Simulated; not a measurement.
# Zn_i (4-fold void) (−1) in a 54-atom cell of ZnS (F-43m), part 2 of 2

How does the lattice of ZnS (F-43m) respond to Zn_i (4-fold void) at charge −1, and which states lie at the filling edge? The model is a cell of 54 host atoms with 1 Zn put in.

Plane-wave PAW DFT, r2SCAN; relaxation and single points of a defect supercell at fixed charge in a uniform background.

So far: The starting structure; Relaxing the atoms, r2SCAN.

### 2. Relaxing the atoms, r2SCAN (continued)

Level of this step: plane-wave PAW DFT, r2SCAN; relaxation of all atoms of a defect supercell at fixed charge in a uniform background; PAW set soft_1.

The steps of the relaxation:

```
step  energy less that of the first step (eV)  largest force component (eV/Å)
   1                                   0.0000                          1.4286
   2                                  -0.8671                          0.7382
   3                                  -1.1738                          0.1026
   4                                  -1.1857                          0.0888
   5                                  -1.1917                          0.0537
   6                                  -1.1951                          0.0224
   7                                  -1.1954                          0.0047
```

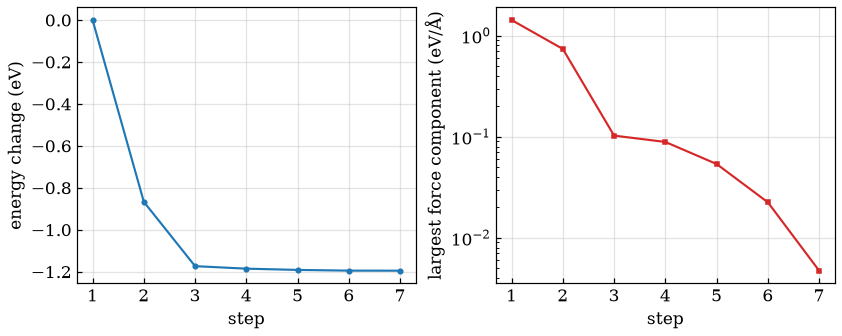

Energy and largest force along the relaxation.

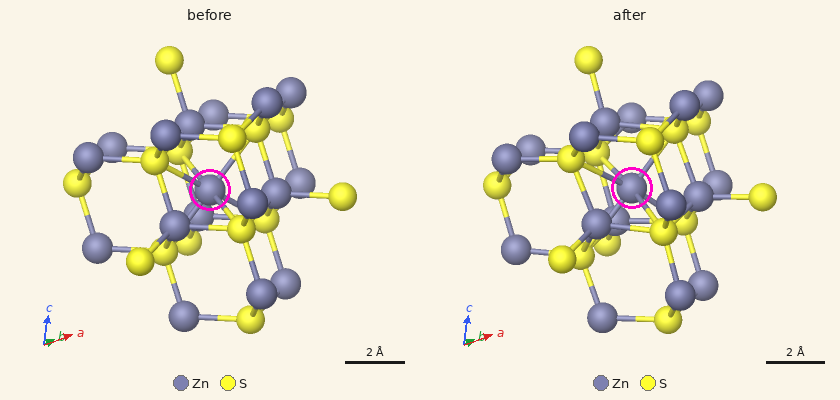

Before and after: the atoms that start within 5 Å of the centre. Zn55, which moves most, is ringed if it is among them.

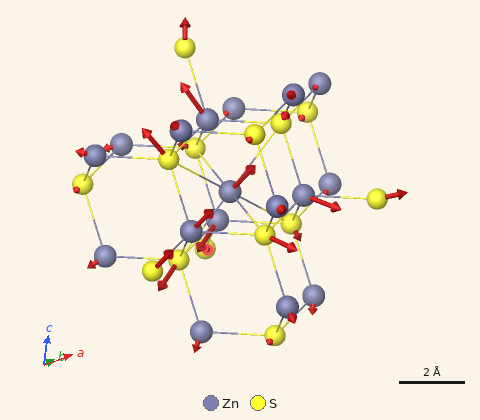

Displacements in the relaxation from the typed sites near the centre, exaggerated, the mean shift taken out; the longest in the cell stands for 0.22 Å.

The atoms that moved most (Å, from the sites as typed, ahead of the random displacement, the mean shift of all atoms taken out):

```
atom      dx      dy      dz  length
Zn55   0.131   0.122   0.127   0.219
 Zn5   0.073  -0.187   0.075   0.214
Zn13   0.070   0.073  -0.184   0.210
Zn35  -0.181   0.069   0.068   0.206
 S10  -0.179   0.053   0.052   0.194
 S48   0.052   0.054  -0.178   0.193
 S52   0.053  -0.177   0.054   0.193
Zn17   0.099   0.102   0.101   0.175
```

The largest force component ends at 0.0047 eV/Å, within the tolerance of 0.02 eV/Å. The energy fell by 1.20 eV, counted from the randomly displaced start.

Neighbours of Zn55 at the end:

```
atom  distance (Å)
Zn17         2.378
 Zn5         2.467
Zn13         2.468
Zn35         2.468
 S54         2.623
 S16         2.628
 S12         2.632
 S52         2.997
 S48         3.002
 S10         3.007
```

### 3. Single point

Defect states can disperse in a cell of this size, so the energy is taken again at a 2×2×2 shifted mesh, on the relaxed structure. This run also reports how far each state near the gap is spread, and the spin density at the nuclei.

The sampling is now a 2×2×2 shifted mesh.

Input file qm1_M1.point/input.yaml:

```yaml
crystal:
  checkpoint: "../qm1_M1.relax.run"
  host: checkpoint
total_charge: -1
basis:
  ecutwfc: 500
  xc_grid: 2
hamiltonian:
  xc: r2scan
  pseudopotentials: { kind: paw, paw: { folder: soft_1 } }
kpoints:
  mp_grid: { grid: [2, 2, 2], shift: [0.5, 0.5, 0.5] }
magnetization:
  spin_polarized: true
  initial_magnetization: 1
  spin_locking: { lock_magnetization: hard }
scf:
  occupations: { method: fermi_dirac, width: 0.01 }
  max_iter: 60
output:
  forces: true
  eigenvalues: true
  charged_corrections:
    epsilon: 6.09
    static_epsilon: 9.21
    defect_position: [0.083333, 0.75, 0.75]
  eigenstates: { localisation: true }
  populations: true
  efg: {}
checkpoint:
  read: "../qm1_M1.relax.run"
  write: "../qm1_M1.point.run"
  compress: false
  write_wavefunctions: false
  write_every: 100000
```

Command:

```sh
dft run input.yaml --threads 8 --pin off --max-ram 15073MiB --backend cpu --events-out ev --progress --plain --runs-dir out
```

Numbers of over 12 decimals in the logs are rounded to 6 here.

Log:

```text
[...]
crystal.checkpoint: the structure is that of <dir>, a `relax` run, at its step 7: its result, under r2scan at a charge of -1 e; 55 atoms read, 0 with a starting moment; crystal.structure_sha256 for this input is
[...]
Crystal: 55 atoms, lattice volume = 1057.178 Å³
Basis set: ecut = 500 eV, 26813 PW (Γ), exchange–correlation on 180×180×180 points (8 copies of the dense FFT grid, shifted against one another)
Bands: 305, of which v1, the nominal top of the filled ones, is band 250 counted from 1 (249 counted from 0)
Symmetry: 1 space group operations
[...]
k-points: 4 of 8 (time reversal used)
[...]
Stability of the state it starts from, as read at its close in the collinear treatment: not read, because the mixer in use, unlike msr1, does not test its closes by its own steps (another_mixer); its run was given moments
Starting moments: Σ|m| = 1 μB on 55 of 55 sites; this step starts from the density that it was given
[...]
SCF iter  12: F=-117615.503632 eV  HF=-117615.503632 eV  |F-HF|=1.29e-8  |Δ(HF+E_count)|=   3.82e-8  Δρ=1.07e-6 (↑1.07e-6 ↓1.06e-6)  dr2=4.38e-8  dr2_τ=4.15e-10  dr2_m=2.02e-10  M=1.000 μB ∫|m|=1.024 μB  ethr=2.00e-11  ⟨swp⟩=17.1  Hψ=14916  notcnv=0
SCF 1 converged in 12 iterations: F = -117615.503632 eV  dr2 = 4.38e-8
[...]
this state was not tested for a lower state beside it, because the mixer in use, unlike msr1, does not test its closes by its own steps (another_mixer; see scf.mixing.algorithm and scf.lower_state_search)
SCF converged after 12 iterations
Magnetization: 1.0000 μB (250.0000 up, 249.0000 down)
Absolute magnetization: 1.0397 μB (∫|ρ↑−ρ↓|, with the PAW one-centre terms)
[...]
Per-site moments (μB) at R_I (Å): [(0.00537116, 0.953369), (0.00741439, 0.958750), (0.00403003, 0.944793), [... 52 left out ...]
Free energy (F): -117615.503632 eV
[...]
Internal energy: -117615.498644 eV  (E = F + TS)
E sigma→0 (E₀):  -117615.501138 eV
Entropy (-TS):   -0.004988 eV (-0.091 meV/atom)
Fermi energy:    9.297576 (↑ 9.577200, ↓ 8.564675) eV
[...]
--- Forces (eV/Å), atoms counted from 1 ---
  atom   1  Zn    -0.00283553    -0.02365614    -0.02158365
  atom   2  S     -0.03459183    -0.05316261    -0.05389900
  [... 2 atoms left out ...]
  atom   5  Zn    -0.04009154     0.08486205    -0.04018725
  [... 4 atoms left out ...]
  atom  10  S     -0.18526878    -0.07751575    -0.07705204
  [... 1 atom left out ...]
  atom  12  S     -0.03313269     0.27884180    -0.03181581
  atom  13  Zn    -0.04189734    -0.04178496     0.08428252
  [... 2 atoms left out ...]
  atom  16  S     -0.03428184    -0.03210106     0.27656595
  atom  17  Zn     0.06621864     0.06618189     0.06470605
  [... 17 atoms left out ...]
  atom  35  Zn     0.08533986    -0.04133370    -0.04189287
  [... 16 atoms left out ...]
  atom  52  S     -0.07921008    -0.18912785    -0.07989190
  [... 1 atom left out ...]
  atom  54  S      0.27713807    -0.03230969    -0.03450462
  atom  55  Zn     0.02878884     0.03400305     0.03080318
  max |Σ_I F_I| component: 6.21e-4 eV/Å
--- PAW observables at the nuclei: V_zz in 10²¹ V/m², potentials from the cell's mean, atoms counted from 1 ---
  [... 8 lines on atoms farther from the defect left out ...]
  atom   5  Zn V_zz =    -5.079925   η = 0.7178   by run symmetry: allowed
            electrostatic potential = -3942.516254 V   contact ρ = 169881.385900 e/Å³   contact ρ_s (e/Å³): all electrons +2.518896, valence +2.545377
  [... 8 lines on atoms farther from the defect left out ...]
  atom  10  S  V_zz =    -2.327736   η = 0.3242   by run symmetry: allowed
[...]
atom  12  S  V_zz =    -0.847757   η = 0.8505   by run symmetry: allowed
[...]
atom  13  Zn V_zz =    -5.054326   η = 0.7218   by run symmetry: allowed
[...]
atom  16  S  V_zz =    -0.854884   η = 0.8745   by run symmetry: allowed
[...]
atom  17  Zn V_zz =    -6.031137   η = 0.0137   by run symmetry: allowed
[...]
atom  35  Zn V_zz =    -5.028847   η = 0.7275   by run symmetry: allowed
[...]
atom  52  S  V_zz =    -2.347370   η = 0.3517   by run symmetry: allowed
[...]
atom  54  S  V_zz =    -0.867725   η = 0.9083   by run symmetry: allowed
[...]
atom  55  Zn V_zz =    -2.199706   η = 0.0236   by run symmetry: allowed
[...]
--- Charged-cell corrections in eV (Makov–Payne, q = -1.000 e, ε = 6.090 of the electrons, 9.210 with the ions) ---
[...]
E_corr1          = +0.335193  (monopole, q²α_M/2εL)
  F Makov-Payne    = n/a  (the rows are of the electrons' constant alone; dft place-levels tells what screens the charge)
[...]
--- Band table (eV; the first three rows and the last of 8) ---
[...]
[... further k-points left out ...]
--- Löwdin populations: 55 sites ---
  site symbol       q [e]    m [muB]
     0     Zn     10.6896     0.0155
     1      S      7.1390     0.0083
  [... 2 atoms left out ...]
     4     Zn     10.7431     0.0401
  [... 4 atoms left out ...]
     9      S      7.1493     0.0163
  [... 1 atom left out ...]
    11      S      7.1558     0.0167
    12     Zn     10.7427     0.0397
  [... 2 atoms left out ...]
    15      S      7.1561     0.0168
    16     Zn     10.8032     0.0517
  [... 17 atoms left out ...]
    34     Zn     10.7425     0.0395
  [... 16 atoms left out ...]
    51      S      7.1496     0.0164
  [... 1 atom left out ...]
    53      S      7.1564     0.0168
    54     Zn     11.5661     0.0157
  spilling = 0.011508 (of n_electrons = 499.000000)
```

Run time: 3.2 min. Hardware: 8 threads of Arm Neoverse V2, shared host; peak memory 13 GiB.

The column dr2 measures how far the density is from self-consistency, as an energy; F and HF (Harris–Foulkes) agree once it is small.

Under r2SCAN at a 2×2×2 shifted mesh the largest force component on this structure is 0.28 eV/Å, so it isn't at rest in these settings.

States next to the filling edge at the first k-point, on the run's own zero (eigenstates.tsv). The participation number counts the atoms that a state is spread over, of 55; bands count from 0.

```
spin  band  energy (eV)  occupation  participation  largest share on  share
down   243        5.187        1.00           46.3               S46   0.04
down   244        5.317        1.00           38.6               S10   0.06
down   245        5.319        1.00           38.6               S52   0.06
down   246        5.720        1.00           39.4               S10   0.05
down   247        5.720        1.00           39.4               S52   0.05
down   248        7.821        1.00            9.1              Zn55   0.29
down   249        9.025        0.00           52.1              Zn55   0.03
down   250        9.422        0.00           36.1              Zn17   0.07
down   251        9.749        0.00           25.5               Zn5   0.11
down   252        9.750        0.00           25.6              Zn35   0.10
down   253        9.754        0.00           47.3              Zn11   0.04
  up   245        5.307        1.00           38.8               S52   0.06
  up   246        5.709        1.00           39.5               S10   0.05
  up   247        5.710        1.00           39.5               S52   0.05
  up   248        7.751        1.00            9.2              Zn55   0.28
  up   249        8.976        1.00           51.4              Zn55   0.03
  up   250        9.342        1.00           35.0              Zn17   0.08
  up   251        9.687        0.00           24.0               Zn5   0.11
  up   252        9.688        0.00           24.0              Zn35   0.10
  up   253        9.712        0.00           46.9              Zn11   0.04
  up   254        9.877        0.00           37.3               Zn5   0.06
  up   255        9.951        0.00           50.3              Zn35   0.03
```

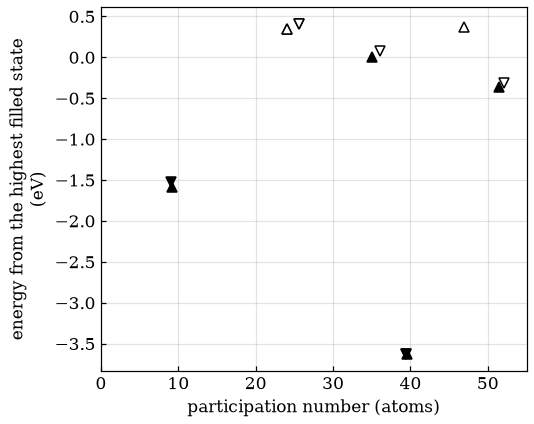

States next to the filling edge at the first k-point: energy against spread. Filled marks are occupied, open marks empty; triangles up and down are the spins.

Valence electrons by atom (Löwdin), nearest atoms first, with the excess over far atoms of the same element, which can also hold differences between inequivalent host sites (the log counts sites from 0):

```
atom  distance from the centre (Å)  electrons  excess
Zn55                          0.22     11.566   0.879
Zn17                          2.16     10.803   0.116
Zn35                          2.52     10.742   0.055
Zn13                          2.53     10.743   0.056
 Zn5                          2.53     10.743   0.056
 S16                          2.74      7.156   0.017
 S54                          2.75      7.156   0.017
 S12                          2.75      7.156   0.017
```

The atoms' spheres hold 0.45 of the 1 μB, none over 0.02 μB.

Contact couplings A = (2/3) μ0 ge μB gN μN ρs / (2S h), for each element's most abundant magnetic isotope:

```
atom  isotope  distance from the centre (Å)  contact spin density (e/Å³)  A (MHz)
Zn17     67Zn                          2.16                         3.00    124.7
 Zn5     67Zn                          2.53                         2.52    104.6
Zn13     67Zn                          2.53                         2.50    103.7
Zn35     67Zn                          2.52                         2.48    103.1
 S54      33S                          2.75                         1.29     65.5
 S16      33S                          2.74                         1.28     65.2
 S12      33S                          2.75                         1.27     64.8
Zn37     67Zn                          4.50                         1.38     57.1
Zn21     67Zn                          4.50                         1.37     56.9
Zn25     67Zn                          4.50                         1.36     56.6
```

From the caveats of place-levels on the r2SCAN run of this state at a 2×2×2 shifted mesh, each cut to its opening words:

- charge −1 (1 μB): it parts from the run at its places by a charge that spreads by about 2.8 Å along one vector (1.6 Å or more is wide), by its potential at epsilon 6.09, taken [...]
- charge −1 (1 μB): a band-filling correction moves a carrier to the host's band edge, which changes its energy by -1.096 eV
- charge −1 (1 μB): its alignment with the host at atomic sites is doubtful: the mean over the far sites moves by -0.0672 eV from their farther parts to their nearer, more than [...]
- charge −1 (1 μB): its moments are held at its close (magnetization.spin_locking), by a field of 0.276 eV a Bohr magneton, and its energy and levels are of the state that this [...]
- charge −1 (1 μB): flagged: stability check not made

### 4. What came out

```
charge                                                                 : −1
total moment                                                           : 1.00 μB, locked in the input
energy gained in the first finished relaxation of this state as set up : 1.20 eV, from the start as set up
largest displacement from the places given at the start                : 0.22 Å
neighbours of Zn55                                                     : Zn 2.38, Zn 2.47, Zn 2.47, Zn 2.47, S 2.62, S 2.63, S 2.63 Å
states at the filling edge                                             : filled in part
```

At charge −1 the cell relaxes by 1.20 eV from its start (a figure that depends in part on that start) in its first finished relaxation; after the last one (r2SCAN) atoms stand up to 0.22 Å from the places given at the start. place-levels (r2SCAN) holds charge −1 at 1 μB, and puts (0/−1) at 2.70 eV (with band filling) above the valence top, with a gap of 2.70 eV. The energy fell by 1.195 eV from the randomly displaced start; against the sites as typed, Zn55 ends farthest off, by 0.22 Å, once the mean shift is taken out. Against a neutral run at the same places, place-levels reads the difference in charge as wide (2.79 Å where it is widest against the cell, wide from 1.62 Å); the carrier so read can be that of either run. Under r2SCAN at a 2×2×2 shifted mesh, some levels at the filling edge are filled in part, under a smearing of 0.01 eV. Under r2SCAN at a 2×2×2 shifted mesh, the place-levels run that reads this state adds a band-filling term of -1.10 eV, which it does where it finds carriers beyond a band edge of the host. Under r2SCAN the spin or a carrier reads as spread out; as far as it is, those hyperfine couplings shrink as the cell grows and aren't those of a centre alone. What this leaves open: r2SCAN makes the gap too small and tends to spread out bound carriers; force components of up to 0.28 eV/Å remain in a run at the final settings.

[Logs are printed without paths, hosts, clocks, repeated set-up lines and the standing remarks that a program may print on its own settings, such as how far it seeks lower states.]

[Hosts, paths, dates, database ids (printed as entryN), source tags and the programs' standing remarks are cut or masked in the printed files.]

[A defect's name tells the site on which it was built; relaxed atoms can leave that site.]

[For some hosts the program warned that the k-mesh of the response run may be too coarse for force constants and the static dielectric constant; such warnings are not shown here.]
